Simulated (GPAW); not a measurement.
# MgTe: ε₂ on two meshes of k-points

MgTe in the cubic space group F4̄3m; a = 6.464 Å. Two runs with PBE in GPAW differ in the mesh of k-points. The plot shows ε₂, with Lorentzian lines of 0.30 eV full width. The finer run also keeps more bands (61 against 41), which lie too high to show in the plot.

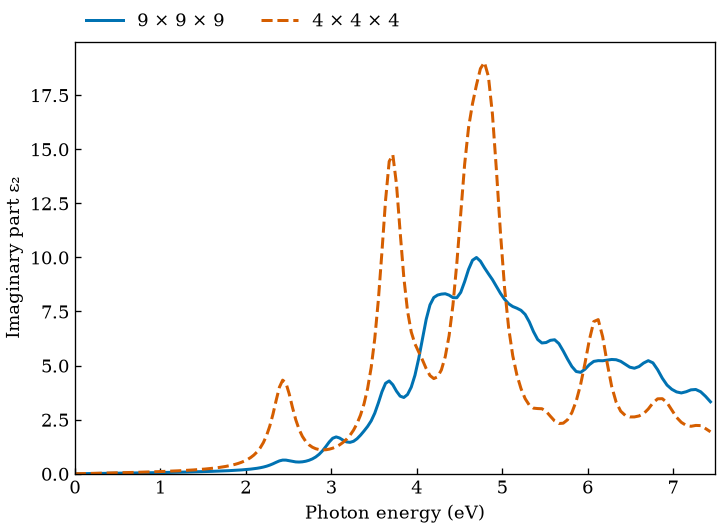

The two curves differ by up to 56 % of the tallest peak. The coarse mesh has peaks at 2.4, 3.7 and 4.8 eV where the fine one gives less than two thirds of the height. With few points each transition shows as a line of its own, so such peaks belong largely to the sampling, not to the crystal. The finer curve still shows ripples too, so it isn't settled either.

MgTe normally takes another structure (P6₃mc).

Unless a measurement is named, the values are calculated.

Wall times in the study that this comes from, which may hold more runs than are used here (GPAW, PBE, MgTe, 2 atoms, cutoff 500 eV), all on 1 thread of Arm Neoverse V2, shared host:

| run | k-mesh | local-field cutoff | wall time |
| --- | --- | --- | --- |
| SCF | 6×6×6 | – | 5.5 s |
| states at fixed density | 9×9×9 | – | 1.7 min |
| dielectric function | 9×9×9 | 60 eV | 10 s |
| states at fixed density | 4×4×4 | – | 16 s |
| dielectric function | 4×4×4 | 60 eV | 3.6 s |

Each time is that of one step. Some steps read the files of earlier runs, which need not all be listed here.
